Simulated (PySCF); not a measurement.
# ethanethiol (C2H6S): NMR shifts and electronic excitations at several levels of theory

Aim: compute the NMR shifts and electronic excitations of ethanethiol (C2H6S) (`CCS`) at several levels, and see how far they spread and what each costs.

Programs: PySCF 2.14.0, with density-fitted response routines of our own. Each step states its level of theory. These are calculated values for one molecule in the gas phase, unless marked as measured. Atoms count from 0, in the outputs and in this text.

**What was measured.**

From Pretsch, Buehlmann, Badertscher, Structure Determination of Organic Compounds, 4th ed. (2009), for a solution: 13C shift of C1 against TMS 19.1 ppm; 13C shift of C0 against TMS 19.7 ppm; 1H shift of H6, H7 against TMS 2.44 ppm; 1H shift of H3, H4, H5 against TMS 1.31 ppm.

From NIST CCCBDB Release 22 (SRD 101), experimental dipoles, for the gas: dipole moment 1.58 D.

From NIST CCCBDB Release 22 (SRD 101), experimental polarizabilities, for the gas: polarisability 7.38 Å³.

The runs below are set against these values where they give the same quantity.

### Step 1. The starting structure

9 atoms, charge 0, multiplicity 1; geometry from: MMFF94s.

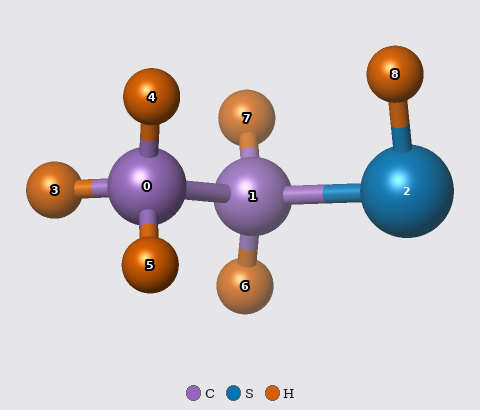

The starting geometry (carbon purple, sulfur blue, hydrogen orange), atoms numbered.

### Step 2. Relaxing the molecule at PBE0-D3(BJ)/def2-SVP

What the job is given:

```
{"job": {"xc": "PBE0", "basis": "def2-SVP", "d3": "d3bj", "grid": 1, "kind": "geom"}, "charge": 0, "multiplicity": 1}
C     -0.777904     0.520855     0.114332
C      0.107807    -0.694472    -0.085978
S      1.710622    -0.462320     0.731269
H     -1.742043     0.364612    -0.380853
H     -0.327789     1.422195    -0.315382
H     -0.976793     0.702893     1.175931
H     -0.372808    -1.584432     0.331225
H      0.277749    -0.867852    -1.152842
H      2.101159     0.598522     0.009538
```

The program printed:

```text
step   0  E = -477.59452025  max force = 0.016832
step   1  E = -477.59578990  max force = 0.003375
step   2  E = -477.59589102  max force = 0.000874
step   3  E = -477.59589802  max force = 0.000293
optimisation converged
```

Wall time 6.1 s (1 thread, shared host).

Relaxation path:

```csv
step,energy from step 0 (eV),largest force component (eV/Å)
0,0.0000,0.8655
1,-0.0345,0.1735
2,-0.0373,0.0449
3,-0.0375,0.0151
```

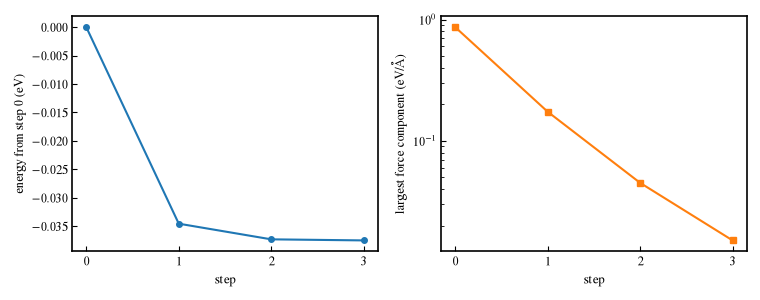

Energy and force, step by step.

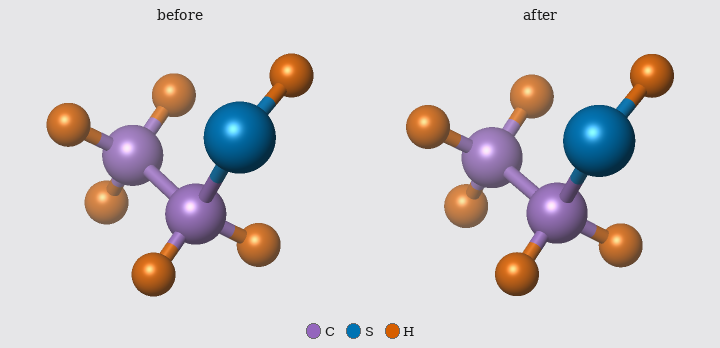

Before and after, at one scale.

Distances of close pairs at the start and the end, largest changes first:

```csv
bond,before (Å),after (Å),change (Å)
S2–H8,1.341,1.351,+0.010
C1–S2,1.814,1.821,+0.007
C1–H6,1.094,1.101,+0.007
C0–H3,1.095,1.102,+0.007
C1–H7,1.094,1.101,+0.007
C0–H4,1.095,1.101,+0.006
C0–H5,1.095,1.100,+0.005
C0–C1,1.517,1.516,-0.001
```

The next job starts from the end point, and lists it.

```csv
at the end point,value
point group (found at 0.08 Å tolerance),C1
"rotational constants (GHz, main isotopes)","28.952, 5.273, 4.844"
dipole moment (D),1.63
```

### Step 3. Shielding tensors: PBE0/cc-pVDZ

What the job is given:

```
{"job": {"kind": "nmr", "xc": "PBE0", "basis": "cc-pVDZ", "pop": true}, "charge": 0, "multiplicity": 1}
C     -0.810761     0.525192     0.098629
C      0.116487    -0.657634    -0.099145
S      1.715806    -0.505573     0.758939
H     -1.776680     0.351699    -0.402791
H     -0.376531     1.446172    -0.321133
H     -0.999958     0.703116     1.167495
H     -0.323020    -1.575973     0.320742
H      0.297213    -0.856344    -1.166758
H      2.157667     0.569875     0.070814
```

Level: GIAO PBE0/cc-pVDZ NMR shielding, non-relativistic, gas phase.

The program printed:

```text
coarse grid: 7520 points
cycle   1  E = -477.7509690260  dE =  6.706e-02  |g| = 2.500e-01  |ddm| = 4.947e+00
cycle   2  E = -477.7539207183  dE = -2.952e-03  |g| = 2.450e-01  |ddm| = 1.085e+00
cycle   3  E = -477.7704662953  dE = -1.655e-02  |g| = 2.554e-02  |ddm| = 4.921e-01
cycle   4  E = -477.7706128802  dE = -1.466e-04  |g| = 1.285e-02  |ddm| = 6.825e-02
cycle   5  E = -477.7706583375  dE = -4.546e-05  |g| = 2.959e-03  |ddm| = 2.631e-02
cycle   6  E = -477.7706604682  dE = -2.131e-06  |g| = 5.356e-04  |ddm| = 5.630e-03
final grid: 66400 points
cycle   7  E = -477.7778524629  dE = -8.127e-06  |g| = 6.965e-03  |ddm| = 4.368e-02
cycle   8  E = -477.7778444442  dE =  8.019e-06  |g| = 8.819e-03  |ddm| = 2.755e-02
cycle   9  E = -477.7778654846  dE = -2.104e-05  |g| = 5.460e-04  |ddm| = 1.530e-02
cycle  10  E = -477.7778655672  dE = -8.260e-08  |g| = 1.062e-04  |ddm| = 1.037e-03
cycle  11  E = -477.7778655700  dE = -2.818e-09  |g| = 1.974e-05  |ddm| = 1.935e-04
cycle  12  E = -477.7778655701  dE = -1.016e-10  |g| = 6.509e-06  |ddm| = 4.726e-05
converged SCF energy = -477.7778655701

GIAO shielding tensors (ppm)
atom      isotropic    diamagn.    paramagn.     s11        s22        s33       span
  0 C      174.197     245.037     -70.840    157.906    168.065    196.619     38.712
  1 C      170.803     244.119     -73.316    153.578    173.539    185.290     31.712
  2 S      615.163    1055.250    -440.087    485.247    551.163    809.078    323.831
  3 H       29.950      29.150       0.800     25.441     27.103     37.306     11.864
  4 H       30.407      30.267       0.140     26.727     29.012     35.481      8.755
  5 H       30.011      29.432       0.579     26.575     28.342     35.116      8.541
  6 H       29.419      29.464      -0.045     23.885     28.296     36.075     12.190
  7 H       28.687      29.925      -1.239     22.415     28.193     35.453     13.037
  8 H       30.278      30.228       0.050     23.583     28.627     38.623     15.040
```

Run time: 3.6 s. Hardware: 1 thread, shared host.

Shifts follow as δ = σ(reference) − σ, with reference shieldings (ppm) from runs at the same level and on the same kind of geometry: 1H TMS 31.29, 13C TMS 196.8, 33S CS2 549. The references are single molecules in the gas phase. Atoms listed in one row are averaged.

```csv
atoms,environment,σ (ppm),δ (ppm),measured
C1,sp3 CH2 bonded to S,170.8,26.0,19.1
C0,methyl carbon,174.2,22.6,19.7
"H6, H7",hydrogen on an sp3 CH2 bonded to S,29.05,2.24,2.44
"H3, H4, H5",hydrogen on a methyl carbon,30.12,1.17,1.31
H8,hydrogen on a thiol sulfur,30.28,1.01,–
S2,thiol sulfur,615,-66,–
```

Sources of the measured values: solution, not stated per compound (mostly CDCl3 or CCl4); Pretsch, Buehlmann, Badertscher, Structure Determination of Organic Compounds, 4th ed. (2009), against TMS.

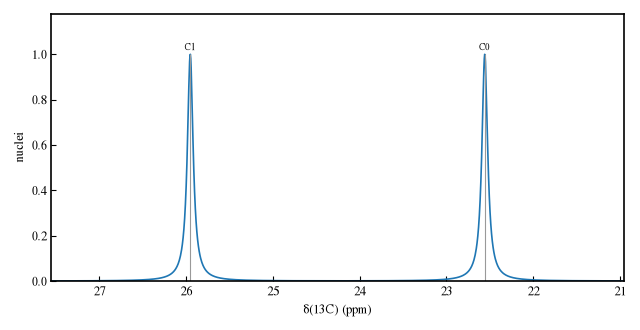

13C lines at the computed shifts, without couplings. Lines are broadened to a width of 0.08 ppm (Lorentzian).

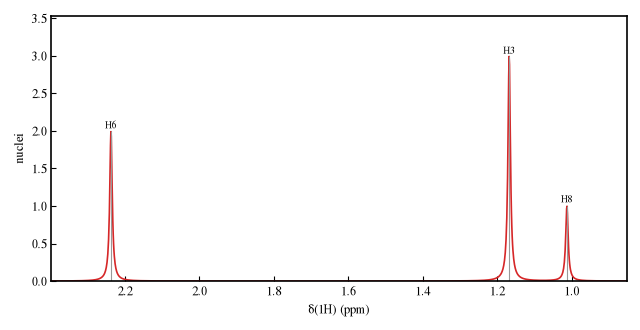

1H lines at the computed shifts, without couplings. Lines are broadened to a width of 0.01 ppm (Lorentzian).

The run also stored atomic charges by several schemes (e):

```csv
atoms,Mulliken,IAO,Hirshfeld,ESP fit
C0,-0.08,-0.41,-0.11,-0.20
C1,-0.21,-0.32,-0.06,-0.02
S2,-0.12,-0.08,-0.07,-0.34
```

IAO charges:

```csv
atom,value (e)
C0,-0.41
C1,-0.32
S2,-0.08
H3,0.14
H4,0.14
H5,0.15
H6,0.15
H7,0.15
H8,0.08
```

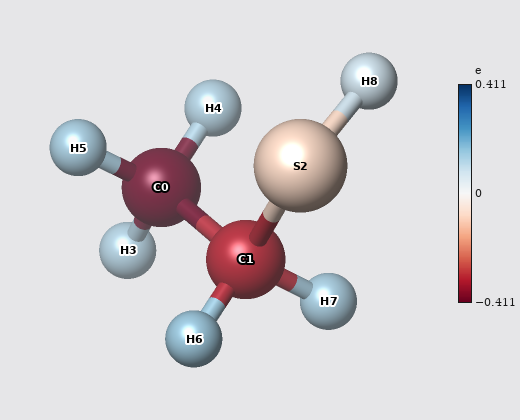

IAO charges, as colours on the atoms.

Mayer bond orders: C0–C1 1.07, C1–S2 1.05.

### Step 4. NMR shieldings: PBE0/cc-pVTZ

Same as in step 3 but for these lines:

```diff
@@ -1,2 +1,2 @@
-{"job": {"kind": "nmr", "xc": "PBE0", "basis": "cc-pVDZ", "pop": true}, "charge": 0, "multiplicity": 1}
+{"job": {"kind": "nmr", "xc": "PBE0", "basis": "cc-pVTZ", "pop": true}, "charge": 0, "multiplicity": 1}
 C     -0.810761     0.525192     0.098629
```

Level: GIAO PBE0/cc-pVTZ NMR shielding, non-relativistic, gas phase.

The program printed:

```text
coarse grid: 7520 points
cycle   1  E = -477.7969176099  dE =  3.675e-02  |g| = 2.676e-01  |ddm| = 5.419e+00
cycle   2  E = -477.7980314529  dE = -1.114e-03  |g| = 2.775e-01  |ddm| = 1.045e+00
cycle   3  E = -477.8181405057  dE = -2.011e-02  |g| = 2.977e-02  |ddm| = 4.923e-01
cycle   4  E = -477.8182982372  dE = -1.577e-04  |g| = 1.891e-02  |ddm| = 6.821e-02
cycle   5  E = -477.8183913667  dE = -9.313e-05  |g| = 3.123e-03  |ddm| = 2.863e-02
cycle   6  E = -477.8183934531  dE = -2.086e-06  |g| = 8.939e-04  |ddm| = 5.901e-03
final grid: 66400 points
cycle   7  E = -477.8200131448  dE = -3.959e-05  |g| = 7.519e-03  |ddm| = 9.478e-02
cycle   8  E = -477.8200049419  dE =  8.203e-06  |g| = 9.190e-03  |ddm| = 2.509e-02
cycle   9  E = -477.8200260690  dE = -2.113e-05  |g| = 7.597e-04  |ddm| = 1.419e-02
cycle  10  E = -477.8200262145  dE = -1.454e-07  |g| = 2.044e-04  |ddm| = 1.211e-03
cycle  11  E = -477.8200262248  dE = -1.027e-08  |g| = 4.169e-05  |ddm| = 3.505e-04
cycle  12  E = -477.8200262252  dE = -4.086e-10  |g| = 1.026e-05  |ddm| = 7.431e-05
converged SCF energy = -477.8200262252

GIAO shielding tensors (ppm)
atom      isotropic    diamagn.    paramagn.     s11        s22        s33       span
  0 C      164.622     244.272     -79.650    147.450    158.164    188.251     40.801
  1 C      161.462     240.259     -78.797    144.924    164.377    175.086     30.162
  2 S      584.384    1055.118    -470.735    442.037    513.505    797.609    355.572
  3 H       29.871      29.496       0.375     25.283     26.973     37.356     12.073
  4 H       30.330      30.156       0.175     26.657     28.905     35.428      8.771
  5 H       29.929      29.442       0.487     26.510     28.244     35.033      8.523
  6 H       29.305      28.914       0.392     23.730     28.297     35.889     12.159
  7 H       28.493      29.155      -0.662     22.099     28.176     35.205     13.106
  8 H       29.968      30.299      -0.332     23.626     28.160     38.117     14.491
```

Run time: 12 s. Hardware: 1 thread, shared host.

Key values: δ C1 25.8, C0 22.7, S2 -60, H6 2.39, H8 1.32 ppm (means over like atoms).

### Step 5. Nuclear shieldings: PBE0/aug-cc-pVDZ

Same as in step 4 but for these lines:

```diff
@@ -1,2 +1,2 @@
-{"job": {"kind": "nmr", "xc": "PBE0", "basis": "cc-pVTZ", "pop": true}, "charge": 0, "multiplicity": 1}
+{"job": {"kind": "nmr", "xc": "PBE0", "basis": "aug-cc-pVDZ", "pop": true}, "charge": 0, "multiplicity": 1}
 C     -0.810761     0.525192     0.098629
```

Level: GIAO PBE0/aug-cc-pVDZ NMR shielding, non-relativistic, gas phase.

The program printed:

```text
coarse grid: 7520 points
cycle   1  E = -477.7587476986  dE =  6.181e-02  |g| = 2.521e-01  |ddm| = 5.571e+00
cycle   2  E = -477.7597412611  dE = -9.936e-04  |g| = 2.596e-01  |ddm| = 1.095e+00
cycle   3  E = -477.7785302813  dE = -1.879e-02  |g| = 2.574e-02  |ddm| = 5.254e-01
cycle   4  E = -477.7786738553  dE = -1.436e-04  |g| = 1.423e-02  |ddm| = 6.692e-02
cycle   5  E = -477.7787304715  dE = -5.662e-05  |g| = 2.953e-03  |ddm| = 2.766e-02
cycle   6  E = -477.7787326420  dE = -2.171e-06  |g| = 4.824e-04  |ddm| = 6.299e-03
final grid: 66400 points
cycle   7  E = -477.7859356406  dE = -1.076e-05  |g| = 6.999e-03  |ddm| = 1.002e-01
cycle   8  E = -477.7859264800  dE =  9.161e-06  |g| = 9.048e-03  |ddm| = 3.049e-02
cycle   9  E = -477.7859486951  dE = -2.222e-05  |g| = 5.522e-04  |ddm| = 1.636e-02
cycle  10  E = -477.7859487811  dE = -8.597e-08  |g| = 1.163e-04  |ddm| = 1.074e-03
cycle  11  E = -477.7859487846  dE = -3.462e-09  |g| = 2.278e-05  |ddm| = 2.536e-04
cycle  12  E = -477.7859487847  dE = -1.476e-10  |g| = 6.291e-06  |ddm| = 5.706e-05
converged SCF energy = -477.7859487847

GIAO shielding tensors (ppm)
atom      isotropic    diamagn.    paramagn.     s11        s22        s33       span
  0 C      172.786     209.467     -36.682    156.089    167.012    195.256     39.167
  1 C      168.295     226.048     -57.753    151.113    171.078    182.693     31.580
  2 S      615.609    1048.358    -432.749    480.811    551.532    814.484    333.672
  3 H       29.870      27.279       2.591     25.311     27.008     37.291     11.980
  4 H       30.341      26.467       3.874     26.701     28.948     35.376      8.675
  5 H       29.934      26.512       3.422     26.554     28.284     34.964      8.411
  6 H       29.296      29.781      -0.484     23.750     28.348     35.790     12.039
  7 H       28.484      30.592      -2.109     22.122     28.179     35.149     13.028
  8 H       30.130      26.717       3.413     23.732     28.613     38.043     14.311
```

It took 6.4 s on 1 thread, shared host.

Key values: δ C1 26.8, C0 22.3, S2 -58, H6 2.51, H3 1.35 ppm (means over like atoms).

### Step 6. Nuclear shieldings: PBE0/IGLO-III

Same as in step 5 but for these lines:

```diff
@@ -1,2 +1,2 @@
-{"job": {"kind": "nmr", "xc": "PBE0", "basis": "aug-cc-pVDZ", "pop": true}, "charge": 0, "multiplicity": 1}
+{"job": {"kind": "nmr", "xc": "PBE0", "basis": "IGLO-III", "pop": true}, "charge": 0, "multiplicity": 1}
 C     -0.810761     0.525192     0.098629
```

With the program's defaults for keys left out, this is: GIAO PBE0/IGLO-III NMR shielding, non-relativistic, gas phase.

The program printed:

```text
coarse grid: 7520 points
cycle   1  E = -477.7932686535  dE =  1.602e-03  |g| = 2.968e-01  |ddm| = 1.946e+00
cycle   2  E = -477.7945432176  dE = -1.275e-03  |g| = 2.756e-01  |ddm| = 6.979e-01
cycle   3  E = -477.8141539034  dE = -1.961e-02  |g| = 4.619e-02  |ddm| = 3.011e-01
cycle   4  E = -477.8145374370  dE = -3.835e-04  |g| = 2.109e-02  |ddm| = 4.810e-02
cycle   5  E = -477.8146447757  dE = -1.073e-04  |g| = 3.768e-03  |ddm| = 2.213e-02
cycle   6  E = -477.8146473403  dE = -2.565e-06  |g| = 1.221e-03  |ddm| = 2.923e-03
final grid: 66400 points
cycle   7  E = -477.8166717546  dE = -4.601e-05  |g| = 7.922e-03  |ddm| = 3.630e-02
cycle   8  E = -477.8166648185  dE =  6.936e-06  |g| = 8.944e-03  |ddm| = 1.259e-02
cycle   9  E = -477.8166830926  dE = -1.827e-05  |g| = 1.024e-03  |ddm| = 6.739e-03
cycle  10  E = -477.8166833375  dE = -2.449e-07  |g| = 2.498e-04  |ddm| = 7.603e-04
cycle  11  E = -477.8166833517  dE = -1.415e-08  |g| = 6.221e-05  |ddm| = 2.503e-04
cycle  12  E = -477.8166833526  dE = -8.622e-10  |g| = 1.161e-05  |ddm| = 4.926e-05
converged SCF energy = -477.8166833526

GIAO shielding tensors (ppm)
atom      isotropic    diamagn.    paramagn.     s11        s22        s33       span
  0 C      160.365     249.393     -89.028    142.135    153.941    185.020     42.885
  1 C      157.625     246.812     -89.187    140.948    160.638    171.290     30.342
  2 S      560.760    1056.305    -495.545    406.845    489.145    786.291    379.446
  3 H       29.965      29.565       0.400     25.347     27.157     37.392     12.045
  4 H       30.403      30.723      -0.320     26.704     29.033     35.473      8.769
  5 H       29.992      29.893       0.099     26.551     28.331     35.093      8.542
  6 H       29.385      29.123       0.262     23.856     28.418     35.881     12.026
  7 H       28.517      29.819      -1.302     22.054     28.320     35.179     13.125
  8 H       29.987      31.085      -1.098     23.700     28.289     37.972     14.272
```

Wall time 10 s (1 thread, shared host).

In short: δ C1 26.1, C0 23.4, S2 -42, H6 2.42, H8 1.39 ppm (means over like atoms).

[end of part 1 of 3]
